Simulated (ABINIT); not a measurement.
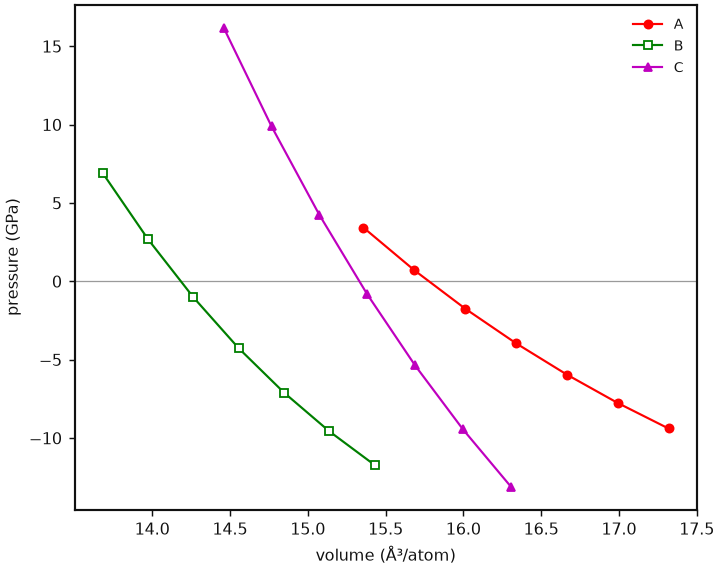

The plot gives the computed pressure against volume, with one curve for each compound, for CuAu, NbRh and TiAl (all in space group P4/mmm (No. 123)). The labels are replaced by letters.

Computed with ABINIT 10.8.3: plane-wave DFT, no spin polarisation; energies at scaled volumes of the given cell, shape and fractions fixed, counted from the fit's minimum, third-order Birch-Murnaghan fit. Level: PBEsol.

```
       setting                                    value
        k mesh                                    9×9×7
   occupations                              Fermi–Dirac
smearing width                                  0.05 eV
    potentials  PseudoDojo NC SR PBEsol v0.4.1 standard
```

**Which letter stands for which compound?**

A: TiAl; B: CuAu; C: NbRh.

Note: pressures at fixed basis lie under the slope of the energies; spin-orbit coupling left out, heavy elements (CuAu); shape and atomic fractions are frozen while scaling, which makes layered, chain and framework solids too stiff.

Time and hardware: 3 timed runs behind this (PBEsol equation of state; inputs of 2 atoms) took 5.2 to 15 min of wall time each, on one thread of Arm Neoverse V2. Launch command: `abinit run.abi > log 2>&1`. The hosts were shared, so the times are rough.
